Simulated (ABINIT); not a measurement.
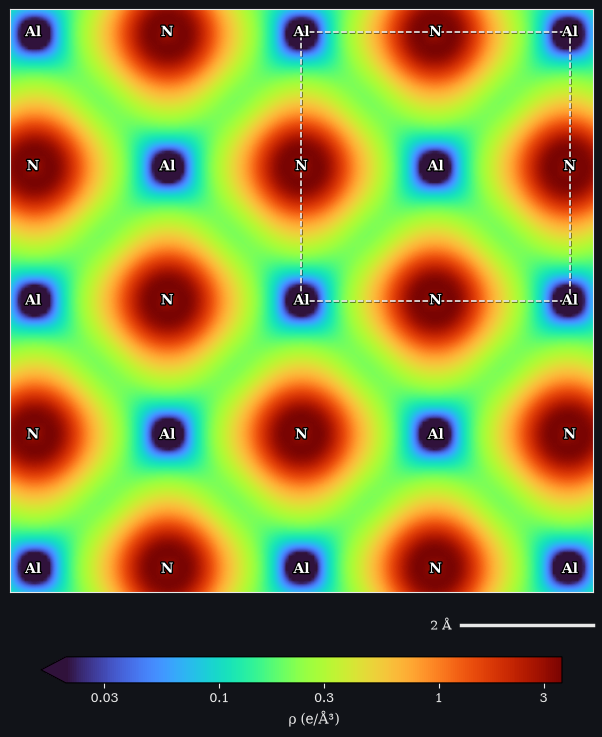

The picture shows: AlN. Valence pseudo-density on the (010) plane of the conventional cell.

Space group Fm-3m; a structure from a database of computed crystals, not necessarily the ambient phase.

Computed with ABINIT 10.8.3, Kohn-Sham DFT of a periodic cell, PBE, JTH PAW PBE v2.0.

Core electrons are frozen (PAW), and the valence fields are smoothed inside the atomic spheres.

Q: Interpret the plot.

A:
- The plane passes through Al and N nuclei.
- Al–N (2.03 Å): ρ is about 0.51 e/Å³ halfway.
- Between the atoms the lowest density in this plane is 0.2 e/Å³.

Q: Does the calculation make it a metal, or give it a gap?

A: It is gapped, with a Kohn–Sham gap of 4.5 eV on the k-point mesh, an upper bound to the gap of this method.

Run time: the PBE single point behind this (2 atoms in its input) took 8.2 s of wall time on one thread of Arm Neoverse V2. The command was `abinit run.abi > log 2>&1`. The host was shared, so the time is rough.
